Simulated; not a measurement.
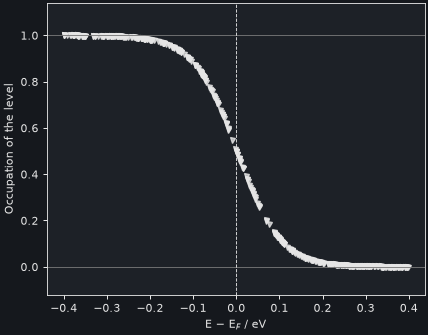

Occupations of the one-electron levels of the k mesh against their energy, from a run on MoPd, space group R-3m (No. 166), 2 atoms in the cell, with the program.

### Name the smearing function and its width.

Fermi-Dirac smearing with a width of 0.05 eV. The occupations stay between 0 and 1 and have long exponential tails; the slope at the Fermi level is 1/(4 × width).

The run behind this (2 atoms in its input) took 26 s (wall time) on one thread of Intel Xeon Platinum 8375C (Ice Lake). The host was shared, so the time is rough. The program was a development build.
